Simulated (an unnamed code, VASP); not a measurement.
**Cross-check of BiBrO between VASP and the unnamed code**

One calculation is typed for both programs; each brings its own data sets and cutoff. How far apart do they land?

Program: the unnamed code. Level of theory: plane waves, with VASP 6.6.1 beside it; band structure at HSE06. Results are calculated unless marked as measured.

The database entry behind the starting cell differs from later determinations by our own check (0.1 to 0.3 % short, probably kX units), so it need not match the best structure at ambient conditions.

### Step 1. Set-up

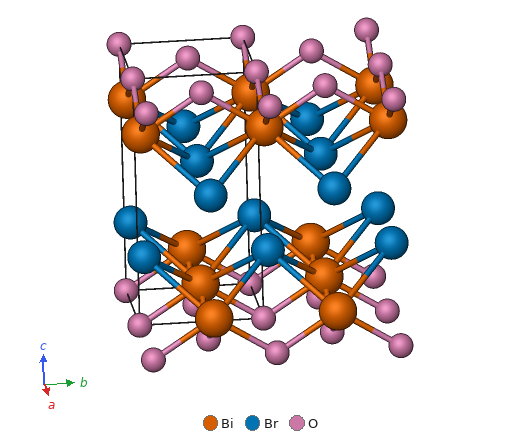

Start, viewed slightly off an axis; bismuth orange, bromine blue, oxygen pink. 2×2×1 cells are drawn. Some periodic images of atoms are drawn too.

### Step 2. VASP: band structure, HSE06

Levels along a path test the potential and the projectors away from the mesh points.

Lines of VASP's logs that name or quote its potential files are left out.

Contents of INCAR:

```
SYSTEM = BiBrO
PREC = Accurate
ENCUT = 520
EDIFF = 1E-06
NELM = 100
ISMEAR = 0
SIGMA = 0.02
LREAL = .FALSE.
ALGO = Normal
LHFCALC = .TRUE.
AEXX = 0.25
GGA = PE
HFSCREEN = 0.2
LASPH = .TRUE.
NBANDS = 34
PRECFOCK = Fast
LORBIT = 11
LWAVE = .FALSE.
LCHARG = .FALSE.
KPAR = 4
```

Contents of POSCAR:

```
BiBrO
1.0
    3.9160000000      0.0000000000      0.0000000000
    0.0000000000      3.9160000000      0.0000000000
    0.0000000000      0.0000000000      8.0770000000
Bi Br O
2 2 2
Direct
    0.0000000000      0.5000000000      0.1540000000
    0.5000000000      0.0000000000      0.8460000000
    0.0000000000      0.5000000000      0.6530000000
    0.5000000000      0.0000000000      0.3470000000
    0.0000000000      0.0000000000      0.0000000000
    0.5000000000      0.5000000000      0.0000000000
```

Contents of KPOINTS:

```
Automatic mesh
0
Gamma
4 4 2
0 0 0
```

Contents of KPOINTS_OPT:

```
Line mode
6
Line-mode
Reciprocal
  0.00000000   0.00000000   0.00000000 GAMMA
  0.00000000   0.50000000   0.00000000 X

  0.00000000   0.50000000   0.00000000 X
  0.50000000   0.50000000   0.00000000 M

  0.50000000   0.50000000   0.00000000 M
  0.00000000   0.00000000   0.00000000 GAMMA

  0.00000000   0.00000000   0.00000000 GAMMA
  0.00000000   0.00000000   0.50000000 Z

  0.00000000   0.00000000   0.50000000 Z
  0.00000000   0.50000000   0.50000000 R

  0.00000000   0.50000000   0.50000000 R
  0.50000000   0.50000000   0.50000000 A

  0.50000000   0.50000000   0.50000000 A
  0.00000000   0.00000000   0.50000000 Z

  0.00000000   0.50000000   0.00000000 X
  0.00000000   0.50000000   0.50000000 R

  0.50000000   0.50000000   0.00000000 M
  0.50000000   0.50000000   0.50000000 A
```

Potentials, in the order of the species: Bi_d, Br and O (PBE family, release 64).

Command:

```console
> mpirun -np 8 vasp_std
```

Numbers of over 12 decimals in the logs are rounded to 6 here.

What it wrote:

```text
[banner, memory and clock lines left out]
running    8 mpi-ranks, on    1 nodes
 distrk:  each k-point on    2 cores,    4 groups
 distr:  one band on    1 cores,    2 groups

 POSCAR found type information on POSCAR BiBrO
 POSCAR found :  3 types and       6 ions
|                                                                             |
|           W    W    AA    RRRRR   N    N  II  N    N   GGGG   !!!           |
|           W    W   A  A   R    R  NN   N  II  NN   N  G    G  !!!           |
|           W    W  A    A  R    R  N N  N  II  N N  N  G       !!!           |
|           W WW W  AAAAAA  RRRRR   N  N N  II  N  N N  G  GGG   !            |
|           WW  WW  A    A  R   R   N   NN  II  N   NN  G    G                |
|           W    W  A    A  R    R  N    N  II  N    N   GGGG   !!!           |
|                                                                             |
|     For optimal performance we recommend to set                             |
|       NCORE = 2 up to number-of-cores-per-socket                            |
|     NCORE specifies how many cores store one orbital (NPAR=cpu/NCORE).      |
|     This setting can greatly improve the performance of VASP for DFT.       |
|     The default, NCORE=1 might be grossly inefficient on modern             |
|     multi-core architectures or massively parallel machines. Do your        |
|     Unfortunately you need to use the default for GW and RPA                |
|     calculations (for HF NCORE is supported but not extensively tested      |
|     yet).                                                                   |
|                                                                             |

 LDA part: xc-table for (Slater+PW92), standard interpolation
 found WAVECAR, reading the header
 POSCAR, INCAR and KPOINTS ok, starting setup
 FFT: planning ... GRIDC
 FFT: planning ... GRID_SOFT
 FFT: planning ... GRID
 reading WAVECAR
 the WAVECAR file was read successfully
 initial charge from wavefunction
 entering main loop
       N       E                     dE             d eps       ncg     rms          rms(c)
DAV:   1    -0.345585373005E+02   -0.34559E+02   -0.14012E+00  1020   0.106E+01    0.172E+00
DAV:   2    -0.345457418011E+02    0.12795E-01   -0.19983E-01   894   0.321E+00    0.111E+00
DAV:   3    -0.345392098563E+02    0.65319E-02   -0.64456E-02  1098   0.155E+00    0.688E-01
DAV:   4    -0.345375895610E+02    0.16203E-02   -0.75003E-03   906   0.662E-01    0.393E-01
DAV:   5    -0.345374313148E+02    0.15825E-03   -0.45490E-03  1112   0.443E-01    0.228E-01
DAV:   6    -0.345373185043E+02    0.11281E-03   -0.23625E-04   936   0.132E-01    0.143E-01
DAV:   7    -0.345372706794E+02    0.47825E-04   -0.16318E-04   954   0.910E-02    0.828E-02
DAV:   8    -0.345372676384E+02    0.30410E-05   -0.37345E-05   976   0.404E-02    0.458E-02
DAV:   9    -0.345372649130E+02    0.27254E-05   -0.10377E-05   902   0.264E-02    0.247E-02
DAV:  10    -0.345372657728E+02   -0.85971E-06   -0.29542E-06   688   0.117E-02
   1 F= -.34537266E+02 E0= -.34537266E+02  d E =-.318524E-11
 Start KPOINTS_OPT (optional k-point list driver)
k-point batch [1-12\54]
       N       E                     dE             ncg
DAV:   1     0.298536598245E+04   -0.11586E+05      816
DAV:   2    -0.464743563036E+04   -0.76328E+04      840
DAV:   3    -0.596146341218E+04   -0.13140E+04      944
DAV:   4    -0.608590257905E+04   -0.12444E+03      922
DAV:   5    -0.609075579591E+04   -0.48532E+01     1132
DAV:   6    -0.609091641721E+04   -0.16062E+00     1064
DAV:   7    -0.609092012170E+04   -0.37045E-02     1166
DAV:   8    -0.609092021256E+04   -0.90860E-04     1012
DAV:   9    -0.609092021407E+04   -0.15097E-05      678
DAV:  10    -0.609092021418E+04   -0.10500E-06      652
[...]
k-point batch [49-54\54]
       N       E                     dE             ncg
DAV:   1     0.105054851605E+05   -0.10749E+05      408
DAV:   2     0.667798246477E+04   -0.38275E+04      440
DAV:   3     0.610044651764E+04   -0.57754E+03      494
DAV:   4     0.605824305870E+04   -0.42203E+02      472
DAV:   5     0.605684716085E+04   -0.13959E+01      548
DAV:   6     0.605681002973E+04   -0.37131E-01      556
DAV:   7     0.605680924632E+04   -0.78341E-03      556
DAV:   8     0.605680923245E+04   -0.13871E-04      524
DAV:   9     0.605680923222E+04   -0.22538E-06      332
```

Hardware: 8 MPI ranks of Intel Xeon Platinum 8259CL at 2.50GHz (Skylake/Cascade Lake), shared host.

OUTCAR, selected parts (step 2):

```text
ion  position               nearest neighbor table
   1  0.000  0.500  0.154-   5 2.32   6 2.32   5 2.32   6 2.32   4 3.18   4 3.18   4 3.18   4 3.18
                             2 3.72   2 3.72   2 3.72   2 3.72
   2  0.500  0.000  0.846-   5 2.32   6 2.32   6 2.32   5 2.32   3 3.18   3 3.18   3 3.18   3 3.18
                             1 3.72   1 3.72   1 3.72   1 3.72
   3  0.000  0.500  0.653-   2 3.18   2 3.18   2 3.18   2 3.18
   4  0.500  0.000  0.347-   1 3.18   1 3.18   1 3.18   1 3.18
   5  0.000  0.000  0.000-   1 2.32   2 2.32   1 2.32   2 2.32
   6  0.500  0.500  0.000-   1 2.32   2 2.32   2 2.32   1 2.32

  LATTYP: Found a simple tetragonal cell.
 ALAT       =     3.9160000000
 C/A-ratio  =     2.0625638407

 Subroutine GETGRP returns: Found 16 space group operations
 (whereof  8 operations were pure point group operations)

The static configuration has the point symmetry D_2d.
 The point group associated with its full space group is D_4h.

 Found     12 irreducible k-points:

   k-points           NKPTS =     12   k-points in BZ     NKDIM =     32   number of bands    NBANDS=     34

   dimension x,y,z NGX =    30 NGY =   30 NGZ =   60
   dimension x,y,z NGXF=    60 NGYF=   60 NGZF=  120

   ENCUT  =  520.0 eV  38.22 Ry    6.18 a.u.   7.28  7.28 15.02*2*pi/ulx,y,z

   NELECT =      56.0000    total number of electrons

 k-points in reciprocal lattice and weights: Automatic mesh
   0.00000000  0.00000000  0.00000000       0.031
   0.25000000  0.00000000  0.00000000       0.125
   0.50000000  0.00000000  0.00000000       0.062
   0.25000000  0.25000000  0.00000000       0.125
   0.50000000  0.25000000  0.00000000       0.125
   0.50000000  0.50000000  0.00000000       0.031
   0.00000000  0.00000000  0.50000000       0.031
   0.25000000  0.00000000  0.50000000       0.125
   0.50000000  0.00000000  0.50000000       0.062
   0.25000000  0.25000000  0.50000000       0.125
   0.50000000  0.25000000  0.50000000       0.125
   0.50000000  0.50000000  0.50000000       0.031

  exchange ACFDT corr.  =         0.00000000  see jH, gK, PRB 81, 115126

 average (electrostatic) potential at core
       1-100.0645       2-100.0645       3 -56.1120       4 -56.1120       5 -63.8924
       6 -63.8924

 E-fermi :   3.5394

 k-point     1 :       0.0000    0.0000    0.0000
  band No.  band energies     occupation
    ...
     24       2.3491      2.00000
     25       2.3491      2.00000
     26       2.6608      2.00000
     27       2.6608      2.00000
     28       2.8478      2.00000
     29       6.9016      0.00000
     30       7.8218      0.00000
     31       9.6213      0.00000
     32       9.6213      0.00000
     33      11.4568      0.00000
    ...

 k-point     2 :       0.2500    0.0000    0.0000
  band No.  band energies     occupation
    ...
     24       2.5571      2.00000
     25       2.8203      2.00000
     26       3.0003      2.00000
     27       3.0805      2.00000
     28       3.3896      2.00000
     29       8.5456      0.00000
     30       8.8295      0.00000
     31       8.8514      0.00000
     32       9.3670      0.00000
     33       9.9571      0.00000
    ...

 k-point     3 :       0.5000    0.0000    0.0000
  band No.  band energies     occupation
    ...
     24       2.3064      2.00000
     25       2.8962      2.00000
     26       2.8962      2.00000
     27       3.4251      2.00000
     28       3.4251      2.00000
     29       8.9622      0.00000
     30       8.9623      0.00000
     31       9.5400      0.00000
     32       9.5400      0.00000
     33      10.1705      0.00000
    ...

  energy-cutoff  :      520.00
  volume of cell :      123.86
      direct lattice vectors                 reciprocal lattice vectors
     3.916000000  0.000000000  0.000000000     0.255362615  0.000000000  0.000000000
     0.000000000  3.916000000  0.000000000     0.000000000  0.255362615  0.000000000
     0.000000000  0.000000000  8.077000000     0.000000000  0.000000000  0.123808345

 POSITION                                       TOTAL-FORCE (eV/Angst)
 -----------------------------------------------------------------------------------
      0.00000      1.95800      1.24386        -0.000000      0.000000     -0.061034
      1.95800      0.00000      6.83314         0.000000     -0.000000      0.061034
      0.00000      1.95800      5.27428         0.000000     -0.000000      0.151981
      1.95800      0.00000      2.80272        -0.000000      0.000000     -0.151981
      0.00000      0.00000      0.00000         0.000000     -0.000000      0.000000
      1.95800      1.95800      0.00000         0.000000     -0.000000      0.000000
 -----------------------------------------------------------------------------------
    total drift:                                0.000012      0.000010      0.000000

  FREE ENERGIE OF THE ION-ELECTRON SYSTEM (eV)
  ---------------------------------------------------
  free  energy   TOTEN  =       -34.5372657728 eV

  energy  without entropy=      -34.5372657728  energy(sigma->0) =      -34.53726577

 total charge
# of ion       s       p       d       tot
------------------------------------------
    1        1.700   0.793  10.018  12.511
    2        1.700   0.793  10.018  12.511
    3        1.609   3.288   0.011   4.908
    4        1.609   3.288   0.011   4.908
    5        1.578   3.450   0.000   5.028
    6        1.578   3.450   0.000   5.028
--------------------------------------------------
tot          9.775  15.062  20.057  44.894

[... 3 further parts left out ...]
```

(Part 1 of 2 ends here.)

[Lines on the potential files, build, host, timing and source positions are cut from VASP's logs without a mark.]

[Logs are printed without paths, hosts, clocks, repeated set-up lines and the standing remarks that a program may print on its own settings, such as how far it seeks lower states.]

[Hosts, paths, dates, database ids (printed as entryN), source tags and the programs' standing remarks are cut or masked in the printed files.]
